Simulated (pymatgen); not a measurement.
# Ti₂CuS₄ in two crystal structures

Ti₂CuS₄ is shown here in two structures: trigonal R3̄m with a = 7.024 Å and c = 34.834 Å, and cubic Fd3̄m with a = 10.006 Å. Both X-ray powder patterns were calculated from the crystal structure from 2° to 30° for X-rays of 1 Å (kinematic theory, neutral, spherical atoms, the atoms at rest). Lines under 1 % of the strongest are left out.

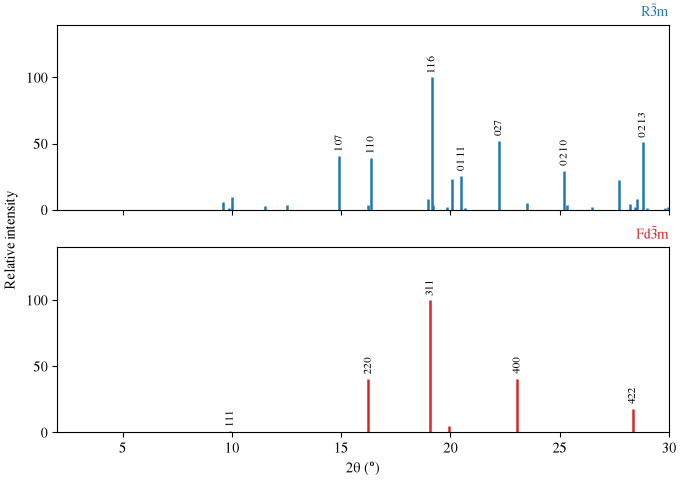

A line at 22.22° (52 %) points to R3̄m: Fd3̄m has none within 0.6° of it. The R3̄m form takes 17.7 Å³ an atom, the Fd3̄m form 17.9 Å³. The simulation doesn't tell which of the two is stable.

What the underlying runs cost (pymatgen, X-ray powder pattern, Ti2CuS4): 2 runs, 2.3 to 3.1 s each, on 1 thread of Arm Neoverse N1, shared host.
